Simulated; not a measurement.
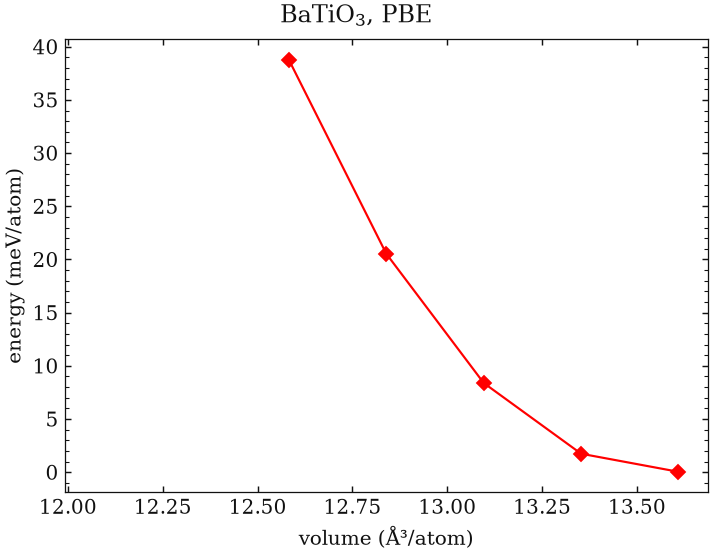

The picture above shows the energy against volume for BaTiO₃, space group P1 (No. 1).

Cell as given: a = 4.004 Å, b = 4.004 Å, c = 4.004 Å, α = 89.85°, β = 89.85°, γ = 89.85°; 5 atoms.

Computed with an electronic-structure code: all-electron LAPW DFT, no spin polarisation; energies at scaled volumes of the given cell, shape and fractions fixed, counted from the fit's minimum, third-order Birch-Murnaghan fit. Level: PBE.

k mesh 7×7×7; occupations Fermi–Dirac; smearing width 0.05 eV; potentials all electron LAPW, scalar relativistic; program settings basis error eV/atom 0.001.

The points at volume 12.07 Å³/atom and 12.33 Å³/atom are left out of the plot. What values does the calculation give there?

```tsv
volume (Å³/atom)	energy (meV/atom)
12.07	96.21
12.33	63.74
```

Limits of the calculation: the fit and the printed pressures don't fully agree, or the minimum lies near the end of the range; shape and atomic fractions are frozen while scaling, which makes layered, chain and framework solids too stiff.

Run time: the PBE equation of state behind this (5 atoms in its input) took 20 min of wall time on 4 threads of Intel Xeon at 2.7 GHz. The host was shared, so the time is rough. The program was a development build.
